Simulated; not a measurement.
# TaN+ (doublet): PBE, BLYP, r2SCAN, B97M-V, PBE0, B3LYP, wB97M-V, B2PLYP over vertical gaps between states, def2-QZVPP

Aim: run TaN+ (doublet) with these functionals over vertical gaps between states, and hold them against the top wave-function level at the same points.

Program: an electronic-structure code, Gaussian basis. Level of theory: def2-QZVPP, all electrons in the functionals, frozen cores in the correlation of double hybrids and RPA. These are calculated values, not measurements.

Plan: PBE, BLYP, r2SCAN, B97M-V, PBE0, B3LYP, wB97M-V, B2PLYP, at charge 1, doublet; charge 1, quartet.

### Step 1. The geometry

The geometry is a PBE0/def2-TZVP stationary point (not a proven minimum). No spin-orbit coupling is included. Elements past krypton take def2 core potentials.

2 atoms, charge 1, spin multiplicity 2.

Atoms are counted from 1 here; the program's logs count them from 0.

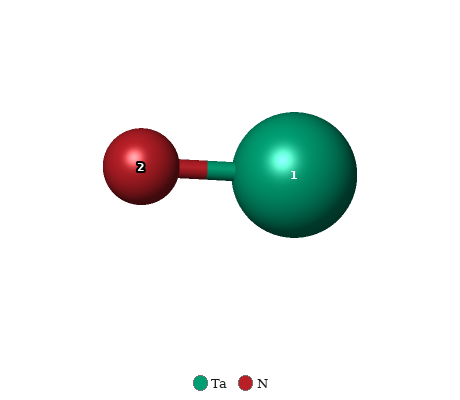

The geometry (tantalum teal, nitrogen red); atoms are numbered from 1 in the order of the file.

No dispersion term is added; B97M-V, wB97M-V hold VV10 nonlocal correlation. B3LYP takes the VWN-RPA correlation.

The geometry shown and the zero of energy belong to the point charge 1, doublet. The yardstick, UCCSD(T), and other wave-function levels (R restricted, U unrestricted, valence and pair active spaces) come from earlier runs.

### Step 2. PBE, charge 1, doublet

in.yaml

```yaml
crystal:
  periodic: [false, false, false]
  atoms:
    - {symbol: Ta, position_ang: [0.000000, 0.000000, 0.000000]}
    - {symbol: N, position_ang: [0.000000, 0.000000, 1.646000]}
basis:
  gaussian: {orbitals: "def2-QZVPP.json"}
total_charge: 1
magnetization: {spin_polarized: true, initial_magnetization: 1}
hamiltonian: {xc: {name: PBE}}
output: {orbitals: {seedname: orbitals}}
```

Launch:

```sh
dft run in.yaml --threads 2 --pin off --events-out ev --progress --plain --max-ram 24576MiB --backend cuda --devices 0, --max-vram 18GiB
```

Output:

```text
Functional definition: PBE
  name "PBE"
  cite "Perdew, Burke & Ernzerhof, Phys. Rev. Lett. 77, 3865 (1996) doi:10.1103/PhysRevLett.77.3865"
  parent pbe
  parameter kappa = 0.804
  parameter beta = 0.06672455060314922
  exchange = pbe_x(kappa = kappa, mu = beta*pi^2/3)
  correlation = pbe_c(beta = beta)
561 factors; their error is unknown
mean field evaluation 1: about -2981.9077 eV, gradient 1.1e2 eV
mean field evaluation 2: about -2719.3558 eV, gradient 1.6e2 eV
mean field evaluation 4: about -3025.5460 eV, gradient 3.6e1 eV
mean field evaluation 8: about -3029.6780 eV, gradient 9.5e0 eV
mean field evaluation 16: about -3030.0640 eV, gradient 1.3e-2 eV
mean field evaluation 32: about -3029.9378 eV, gradient 6.0e0 eV
mean field evaluation 64: about -3030.1001 eV, gradient 3.2e-6 eV
mean field evaluation 96: about -3029.9200 eV, gradient 1.8e-6 eV
mean field evaluation 128: about -3028.3976 eV, gradient 5.8e0 eV
mean field -3030.10014904 eV, -111.3541266014 hartree, gradient 1.4e-5 eV, S^2 0.757427; 9 other end points of the search recorded, 0 dependent functions left out
reference -3030.10018739 eV, -111.3541280107 hartree; 10, 9 occupied and 128, 129 virtual orbitals, 561 factors
Total energy: -3030.10018739 eV, -111.3541280107 hartree
```

It took 13 s on 1 × H100 (card shared with other runs) with 2 threads of AMD EPYC 7R13, shared host; peak host memory 0.79 GiB.

From the report: ⟨S²⟩ of the determinant 0.757 (pure doublet: 0.75).

### Step 3. PBE, charge 1, quartet

in.yaml: that of step 2 with these lines changed.

```diff
@@ -8,3 +8,3 @@
 total_charge: 1
-magnetization: {spin_polarized: true, initial_magnetization: 1}
+magnetization: {spin_polarized: true, initial_magnetization: 3}
 hamiltonian: {xc: {name: PBE}}
```

The command is unchanged.

Output:

```text
Functional definition: PBE
  name "PBE"
  cite "Perdew, Burke & Ernzerhof, Phys. Rev. Lett. 77, 3865 (1996) doi:10.1103/PhysRevLett.77.3865"
  parent pbe
  parameter kappa = 0.804
  parameter beta = 0.06672455060314922
  exchange = pbe_x(kappa = kappa, mu = beta*pi^2/3)
  correlation = pbe_c(beta = beta)
561 factors; their error is unknown
mean field evaluation 1: about -3004.0252 eV, gradient 7.7e1 eV
mean field evaluation 2: about -2799.3570 eV, gradient 1.7e2 eV
mean field evaluation 4: about -3020.8291 eV, gradient 4.1e1 eV
mean field evaluation 8: about -3028.5099 eV, gradient 1.3e-1 eV
mean field evaluation 16: about -3028.5077 eV, gradient 1.8e-4 eV
mean field evaluation 32: about -3028.5077 eV, gradient 1.4e-4 eV
mean field evaluation 64: about -3027.9486 eV, gradient 9.7e-1 eV
mean field evaluation 96: about -3028.5077 eV, gradient 4.2e-2 eV
mean field -3028.50766421 eV, -111.2956038635 hartree, gradient 2.8e-5 eV, S^2 3.754502; 12 other end points of the search recorded, 0 dependent functions left out
reference -3028.50770214 eV, -111.2956052574 hartree; 11, 8 occupied and 127, 130 virtual orbitals, 561 factors
Total energy: -3028.50770214 eV, -111.2956052574 hartree
```

Wall time 7.5 s (1 × H100 (card shared with other runs) with 2 threads of AMD EPYC 7R13, shared host); peak host memory 0.79 GiB.

From the report: ⟨S²⟩ of the determinant 3.755 (pure quartet: 3.75).

From charge 1, doublet: +153.7 kJ/mol.

### Step 4. BLYP, charge 1, doublet

in.yaml: that of step 3 with these lines changed.

```diff
@@ -8,4 +8,3 @@
 total_charge: 1
-magnetization: {spin_polarized: true, initial_magnetization: 3}
-hamiltonian: {xc: {name: PBE}}
-output: {orbitals: {seedname: orbitals}}
+magnetization: {spin_polarized: true, initial_magnetization: 1}
+hamiltonian: {xc: {name: BLYP}}
```

Launched as before.

Output, cut to the lines that bear on the results:

```text
Functional definition: BLYP
  name "BLYP"
  cite "Becke, Phys. Rev. A 38, 3098 (1988) doi:10.1103/PhysRevA.38.3098"
  cite "Lee, Yang & Parr, Phys. Rev. B 37, 785 (1988) doi:10.1103/PhysRevB.37.785"
[...]
561 factors; their error is unknown
[...]
mean field -3030.50662827 eV, -111.3690644378 hartree, gradient 5.8e-6 eV, S^2 0.752256; 7 other end points of the search recorded, 0 dependent functions left out
reference -3030.50687858 eV, -111.3690736364 hartree; 10, 9 occupied and 128, 129 virtual orbitals, 561 factors
Total energy: -3030.50687858 eV, -111.3690736364 hartree
```

Wall time 5.5 s (1 × H100 (card shared with other runs) with 2 threads of AMD EPYC 7R13, shared host); peak host memory 0.79 GiB.

From the report: ⟨S²⟩ of the determinant 0.752 (pure doublet: 0.75).

### Step 5. BLYP, charge 1, quartet

in.yaml: that of step 4 with these lines changed.

```diff
@@ -8,3 +8,3 @@
 total_charge: 1
-magnetization: {spin_polarized: true, initial_magnetization: 1}
+magnetization: {spin_polarized: true, initial_magnetization: 3}
 hamiltonian: {xc: {name: BLYP}}
```

Same command.

Output, cut to the lines that bear on the results:

```text
Functional definition: BLYP
  name "BLYP"
  cite "Becke, Phys. Rev. A 38, 3098 (1988) doi:10.1103/PhysRevA.38.3098"
  cite "Lee, Yang & Parr, Phys. Rev. B 37, 785 (1988) doi:10.1103/PhysRevB.37.785"
[...]
561 factors; their error is unknown
[...]
mean field -3028.86126883 eV, -111.3085985934 hartree, gradient 1.9e-5 eV, S^2 3.752692; 10 other end points of the search recorded, 0 dependent functions left out
reference -3028.86151324 eV, -111.3086075754 hartree; 11, 8 occupied and 127, 130 virtual orbitals, 561 factors
Total energy: -3028.86151324 eV, -111.3086075754 hartree
```

Run time: 8 s. Hardware: 1 × H100 (card shared with other runs) with 2 threads of AMD EPYC 7R13, shared host; peak host memory 0.8 GiB.

From the report: ⟨S²⟩ of the determinant 3.753 (pure quartet: 3.75).

From charge 1, doublet: +158.8 kJ/mol.

### Step 6. r2SCAN, charge 1, doublet

in.yaml: that of step 5 with these lines changed.

```diff
@@ -8,3 +8,3 @@
 total_charge: 1
-magnetization: {spin_polarized: true, initial_magnetization: 3}
-hamiltonian: {xc: {name: BLYP}}
+magnetization: {spin_polarized: true, initial_magnetization: 1}
+hamiltonian: {xc: {name: r2SCAN}}
```

The command is unchanged.

Output, cut to the lines that bear on the results:

```text
Functional definition: r2SCAN
  name "r2SCAN"
  cite "Furness, Kaplan, Ning, Perdew & Sun, J. Phys. Chem. Lett. 11, 8208 (2020) doi:10.1021/acs.jpclett.0c02405"
  cite "Furness, Kaplan, Ning, Perdew & Sun, J. Phys. Chem. Lett. 11, 9248 (2020) doi:10.1021/acs.jpclett.0c03077"
  parent r2scan
[...]
561 factors; their error is unknown
[...]
mean field -3030.68532887 eV, -111.3756315638 hartree, gradient 2.8e-5 eV, S^2 0.762543; 7 other end points of the search recorded, 0 dependent functions left out
reference -3030.68534210 eV, -111.3756320499 hartree; 10, 9 occupied and 128, 129 virtual orbitals, 561 factors
Total energy: -3030.68534210 eV, -111.3756320499 hartree
```

Wall time 4.8 s (1 × H100 (card shared with other runs) with 2 threads of AMD EPYC 7R13, shared host); peak host memory 0.82 GiB.

From the report: ⟨S²⟩ of the determinant 0.763 (pure doublet: 0.75).

### Step 7. r2SCAN, charge 1, quartet

in.yaml: that of step 6 with these lines changed.

```diff
@@ -8,3 +8,3 @@
 total_charge: 1
-magnetization: {spin_polarized: true, initial_magnetization: 1}
+magnetization: {spin_polarized: true, initial_magnetization: 3}
 hamiltonian: {xc: {name: r2SCAN}}
```

The command is unchanged.

Output:

```text
Functional definition: r2SCAN
  name "r2SCAN"
  cite "Furness, Kaplan, Ning, Perdew & Sun, J. Phys. Chem. Lett. 11, 8208 (2020) doi:10.1021/acs.jpclett.0c02405"
  cite "Furness, Kaplan, Ning, Perdew & Sun, J. Phys. Chem. Lett. 11, 9248 (2020) doi:10.1021/acs.jpclett.0c03077"
  parent r2scan
  parameter k0 = 0.174
  parameter k1 = 0.065
  parameter a1 = 4.9479
  exchange = r2scan_x(k0 = k0, k1 = k1, a1 = a1)
  correlation = r2scan_c
561 factors; their error is unknown
mean field evaluation 1: about -3007.5929 eV, gradient 7.3e1 eV
mean field evaluation 2: about -2822.6130 eV, gradient 1.7e2 eV
mean field evaluation 4: about -3028.1838 eV, gradient 1.7e1 eV
mean field evaluation 8: about -3029.4506 eV, gradient 5.2e-2 eV
mean field evaluation 16: about -3029.4461 eV, gradient 1.3e-4 eV
mean field evaluation 32: about -3028.6101 eV, gradient 2.2e0 eV
mean field -3029.44613739 eV, -111.3300921169 hartree, gradient 1.8e-5 eV, S^2 3.758485; 6 other end points of the search recorded, 0 dependent functions left out
reference -3029.44615005 eV, -111.3300925820 hartree; 11, 8 occupied and 127, 130 virtual orbitals, 561 factors
Total energy: -3029.44615005 eV, -111.3300925820 hartree
```

It took 8 s on 1 × H100 (card shared with other runs) with 2 threads of AMD EPYC 7R13, shared host; peak host memory 0.82 GiB.

From the report: ⟨S²⟩ of the determinant 3.758 (pure quartet: 3.75).

From charge 1, doublet: +119.6 kJ/mol.

### Step 8. B97M-V, charge 1, doublet

in.yaml: that of step 7 with these lines changed.

```diff
@@ -8,3 +8,3 @@
 total_charge: 1
-magnetization: {spin_polarized: true, initial_magnetization: 3}
-hamiltonian: {xc: {name: r2SCAN}}
+magnetization: {spin_polarized: true, initial_magnetization: 1}
+hamiltonian: {xc: {name: B97M-V}}
```

The command is unchanged.

Output, cut to the lines that bear on the results:

```text
Functional definition: B97M-V
  name "B97M-V"
  cite "Mardirossian & Head-Gordon, J. Chem. Phys. 142, 074111 (2015) doi:10.1063/1.4907719"
  cite "Becke, J. Chem. Phys. 107, 8554 (1997) doi:10.1063/1.475007"
  cite "Vydrov & Van Voorhis, J. Chem. Phys. 133, 244103 (2010) doi:10.1063/1.3521275"
  # Of w^i u^j: cxij and so on, Table III.
[...]
  gx(w, u) = cx00 + cx01*u + cx02*u^2 + (cx10 + cx11*u)*w
  gss(w, u) = css00 + css02*u^2 + css10*w + (css32*w^3 + css42*w^4)*u^2
  gos(w, u) = cos00 + cos01*u + cos03*u^3 + cos10*w + cos32*w^3*u^2
[...]
      + integral(e_c_pw_mod_opposite_spin*gos(b97_w_opposite, b97_u_opposite)) + vv10(b, c)
561 factors; their error is unknown
[...]
mean field -3030.35730566 eV, -111.3635769332 hartree, gradient 5.8e-6 eV, S^2 0.764667; 6 other end points of the search recorded, 0 dependent functions left out
reference -3030.35736076 eV, -111.3635789578 hartree; 10, 9 occupied and 128, 129 virtual orbitals, 561 factors
Total energy: -3030.35736076 eV, -111.3635789578 hartree
```

Run time: 6.5 s. Hardware: 1 × H100 (card shared with other runs) with 2 threads of AMD EPYC 7R13, shared host; peak host memory 0.92 GiB.

From the report: ⟨S²⟩ of the determinant 0.765 (pure doublet: 0.75).

### Step 9. B97M-V, charge 1, quartet

in.yaml: that of step 8 with these lines changed.

```diff
@@ -8,3 +8,3 @@
 total_charge: 1
-magnetization: {spin_polarized: true, initial_magnetization: 1}
+magnetization: {spin_polarized: true, initial_magnetization: 3}
 hamiltonian: {xc: {name: B97M-V}}
```

Same command.

Output, cut to the lines that bear on the results:

```text
Functional definition: B97M-V
  name "B97M-V"
  cite "Mardirossian & Head-Gordon, J. Chem. Phys. 142, 074111 (2015) doi:10.1063/1.4907719"
  cite "Becke, J. Chem. Phys. 107, 8554 (1997) doi:10.1063/1.475007"
  cite "Vydrov & Van Voorhis, J. Chem. Phys. 133, 244103 (2010) doi:10.1063/1.3521275"
  # Of w^i u^j: cxij and so on, Table III.
[...]
  gx(w, u) = cx00 + cx01*u + cx02*u^2 + (cx10 + cx11*u)*w
  gss(w, u) = css00 + css02*u^2 + css10*w + (css32*w^3 + css42*w^4)*u^2
  gos(w, u) = cos00 + cos01*u + cos03*u^3 + cos10*w + cos32*w^3*u^2
[...]
      + integral(e_c_pw_mod_opposite_spin*gos(b97_w_opposite, b97_u_opposite)) + vv10(b, c)
561 factors; their error is unknown
[...]
mean field -3029.09571857 eV, -111.3172144625 hartree, gradient 8.4e-6 eV, S^2 3.756306; 4 other end points of the search recorded, 0 dependent functions left out
reference -3029.09577407 eV, -111.3172165024 hartree; 11, 8 occupied and 127, 130 virtual orbitals, 561 factors
Total energy: -3029.09577407 eV, -111.3172165024 hartree
```

Wall time 9.5 s (1 × H100 (card shared with other runs) with 2 threads of AMD EPYC 7R13, shared host); peak host memory 0.91 GiB.

From the report: ⟨S²⟩ of the determinant 3.756 (pure quartet: 3.75).

From charge 1, doublet: +121.7 kJ/mol.

### Step 10. PBE0, charge 1, doublet

in.yaml: that of step 9 with these lines changed.

```diff
@@ -8,3 +8,4 @@
 total_charge: 1
-magnetization: {spin_polarized: true, initial_magnetization: 3}
-hamiltonian: {xc: {name: B97M-V}}
+magnetization: {spin_polarized: true, initial_magnetization: 1}
+hamiltonian: {xc: {name: PBE0}}
+output: {orbitals: {seedname: orbitals}}
```

The command is unchanged.

Output:

```text
Functional definition: PBE0
  name "PBE0"
  cite "Adamo & Barone, J. Chem. Phys. 110, 6158 (1999) doi:10.1063/1.478522"
  cite "Perdew, Burke & Ernzerhof, Phys. Rev. Lett. 77, 3865 (1996) doi:10.1103/PhysRevLett.77.3865"
  parent pbe
  parameter a = 0.25
  parameter kappa = 0.804
  parameter beta = 0.06672455060314922
  exchange = (1 - a)*pbe_x(kappa = kappa, mu = beta*pi^2/3) + a*exact_x
  correlation = pbe_c(beta = beta)
640 factors; their error is unknown
mean field evaluation 1: about -2985.7753 eV, gradient 1.0e2 eV
mean field evaluation 2: about -2746.1843 eV, gradient 1.7e2 eV
mean field evaluation 4: about -3027.3179 eV, gradient 1.9e1 eV
mean field evaluation 8: about -3028.5466 eV, gradient 3.5e-1 eV
mean field evaluation 16: about -3028.6015 eV, gradient 9.9e-2 eV
mean field evaluation 32: about -3028.5355 eV, gradient 9.0e-2 eV
mean field -3028.60227931 eV, -111.2990809042 hartree, gradient 1.3e-5 eV, S^2 0.759749; 2 other end points of the search recorded, 0 dependent functions left out
reference -3028.60230765 eV, -111.2990819457 hartree; 10, 9 occupied and 128, 129 virtual orbitals, 640 factors
Total energy: -3028.60230765 eV, -111.2990819457 hartree
```

Run time: 4.8 s. Hardware: 1 × H100 (card shared with other runs) with 2 threads of AMD EPYC 7R13, shared host; peak host memory 0.81 GiB.

From the report: ⟨S²⟩ of the determinant 0.760 (pure doublet: 0.75).

### Step 11. PBE0, charge 1, quartet

in.yaml: that of step 10 with these lines changed.

```diff
@@ -8,3 +8,3 @@
 total_charge: 1
-magnetization: {spin_polarized: true, initial_magnetization: 1}
+magnetization: {spin_polarized: true, initial_magnetization: 3}
 hamiltonian: {xc: {name: PBE0}}
```

Same command.

Output:

```text
Functional definition: PBE0
  name "PBE0"
  cite "Adamo & Barone, J. Chem. Phys. 110, 6158 (1999) doi:10.1063/1.478522"
  cite "Perdew, Burke & Ernzerhof, Phys. Rev. Lett. 77, 3865 (1996) doi:10.1103/PhysRevLett.77.3865"
  parent pbe
  parameter a = 0.25
  parameter kappa = 0.804
  parameter beta = 0.06672455060314922
  exchange = (1 - a)*pbe_x(kappa = kappa, mu = beta*pi^2/3) + a*exact_x
  correlation = pbe_c(beta = beta)
640 factors; their error is unknown
mean field evaluation 1: about -3007.5928 eV, gradient 7.0e1 eV
mean field evaluation 2: about -2853.9332 eV, gradient 1.6e2 eV
mean field evaluation 4: about -3026.6652 eV, gradient 1.2e1 eV
mean field evaluation 8: about -3027.2728 eV, gradient 1.2e-1 eV
mean field evaluation 16: about -3027.2869 eV, gradient 8.2e-5 eV
mean field -3027.28690871 eV, -111.2507419263 hartree, gradient 1.4e-5 eV, S^2 3.755832; 2 other end points of the search recorded, 0 dependent functions left out
reference -3027.28693661 eV, -111.2507429515 hartree; 11, 8 occupied and 127, 130 virtual orbitals, 640 factors
Total energy: -3027.28693661 eV, -111.2507429515 hartree
```

It took 4.4 s on 1 × H100 (card shared with other runs) with 2 threads of AMD EPYC 7R13, shared host; peak host memory 0.8 GiB.

From the report: ⟨S²⟩ of the determinant 3.756 (pure quartet: 3.75).

From charge 1, doublet: +126.9 kJ/mol.

### Step 12. B3LYP, charge 1, doublet

in.yaml: that of step 11 with these lines changed.

```diff
@@ -8,4 +8,3 @@
 total_charge: 1
-magnetization: {spin_polarized: true, initial_magnetization: 3}
-hamiltonian: {xc: {name: PBE0}}
-output: {orbitals: {seedname: orbitals}}
+magnetization: {spin_polarized: true, initial_magnetization: 1}
+hamiltonian: {xc: {name: B3LYP}}
```

Launched as before.

Output, cut to the lines that bear on the results:

```text
Functional definition: B3LYP
  name "B3LYP"
  cite "Stephens, Devlin, Chabalowski & Frisch, J. Phys. Chem. 98, 11623 (1994) doi:10.1021/j100096a001"
  cite "Becke, Phys. Rev. A 38, 3098 (1988) doi:10.1103/PhysRevA.38.3098"
  cite "Lee, Yang & Parr, Phys. Rev. B 37, 785 (1988) doi:10.1103/PhysRevB.37.785"
  cite "Vosko, Wilk & Nusair, Can. J. Phys. 58, 1200 (1980) doi:10.1139/p80-159"
[...]
622 factors; their error is unknown
[...]
mean field -3031.20113215 eV, -111.3945869845 hartree, gradient 8.6e-6 eV, S^2 0.752637; 1 other end points of the search recorded, 0 dependent functions left out
reference -3031.20131894 eV, -111.3945938491 hartree; 10, 9 occupied and 128, 129 virtual orbitals, 622 factors
Total energy: -3031.20131894 eV, -111.3945938491 hartree
```

It took 3.8 s on 1 × H100 (card shared with other runs) with 2 threads of AMD EPYC 7R13, shared host; peak host memory 0.81 GiB.

From the report: ⟨S²⟩ of the determinant 0.753 (pure doublet: 0.75).

### Step 13. B3LYP, charge 1, quartet

in.yaml: that of step 12 with these lines changed.

```diff
@@ -8,3 +8,3 @@
 total_charge: 1
-magnetization: {spin_polarized: true, initial_magnetization: 1}
+magnetization: {spin_polarized: true, initial_magnetization: 3}
 hamiltonian: {xc: {name: B3LYP}}
```

Launched as before.

Output, cut to the lines that bear on the results:

```text
Functional definition: B3LYP
  name "B3LYP"
  cite "Stephens, Devlin, Chabalowski & Frisch, J. Phys. Chem. 98, 11623 (1994) doi:10.1021/j100096a001"
  cite "Becke, Phys. Rev. A 38, 3098 (1988) doi:10.1103/PhysRevA.38.3098"
  cite "Lee, Yang & Parr, Phys. Rev. B 37, 785 (1988) doi:10.1103/PhysRevB.37.785"
  cite "Vosko, Wilk & Nusair, Can. J. Phys. 58, 1200 (1980) doi:10.1139/p80-159"
[...]
622 factors; their error is unknown
[...]
mean field -3029.76126628 eV, -111.3416728897 hartree, gradient 8.6e-6 eV, S^2 3.753419; 2 other end points of the search recorded, 0 dependent functions left out
reference -3029.76144834 eV, -111.3416795802 hartree; 11, 8 occupied and 127, 130 virtual orbitals, 622 factors
Total energy: -3029.76144834 eV, -111.3416795802 hartree
```

Wall time 2.4 s (1 × H100 (card shared with other runs) with 2 threads of AMD EPYC 7R13, shared host); peak host memory 0.81 GiB.

From the report: ⟨S²⟩ of the determinant 3.753 (pure quartet: 3.75).

From charge 1, doublet: +138.9 kJ/mol.

### Step 14. wB97M-V, charge 1, doublet

in.yaml: that of step 13 with these lines changed.

```diff
@@ -8,3 +8,4 @@
 total_charge: 1
-magnetization: {spin_polarized: true, initial_magnetization: 3}
-hamiltonian: {xc: {name: B3LYP}}
+magnetization: {spin_polarized: true, initial_magnetization: 1}
+hamiltonian: {xc: {name: wB97M-V}}
+output: {orbitals: {seedname: orbitals}}
```

The command is unchanged.

Output, cut to the lines that bear on the results:

```text
Functional definition: wB97M-V
  name "wB97M-V"
  cite "Mardirossian & Head-Gordon, J. Chem. Phys. 144, 214110 (2016) doi:10.1063/1.4952647"
  cite "Becke, J. Chem. Phys. 107, 8554 (1997) doi:10.1063/1.475007"
  cite "Vydrov & Van Voorhis, J. Chem. Phys. 133, 244103 (2010) doi:10.1063/1.3521275"
  # Of w^i u^j: cxij and so on, Table III.
[...]
  gx(w, u) = 1 - cx + cx01*u + cx10*w
  gss(w, u) = css00 + css04*u^4 + css10*w + css20*w^2 + css43*w^4*u^3
  gos(w, u) = cos00 + cos10*w + (cos20 + cos21*u)*w^2 + (cos60 + cos61*u)*w^6
[...]
      + integral(e_c_pw_mod_opposite_spin*gos(b97_w_opposite, b97_u_opposite)) + vv10(b, c)
584 factors; their error is unknown
139 factors; integrals over basis functions are off by at most 5.6e-5 eV
[...]
mean field -3027.87422222 eV, -111.2723252998 hartree, gradient 1.5e-5 eV, S^2 0.755362; 2 other end points of the search recorded, 0 dependent functions left out
reference -3027.87426290 eV, -111.2723267947 hartree; 10, 9 occupied and 128, 129 virtual orbitals, 584 factors
Total energy: -3027.87426290 eV, -111.2723267947 hartree
```

Run time: 5 s. Hardware: 1 × H100 (card shared with other runs) with 2 threads of AMD EPYC 7R13, shared host; peak host memory 0.93 GiB.

From the report: ⟨S²⟩ of the determinant 0.755 (pure doublet: 0.75).

[end of part 1 of 2]
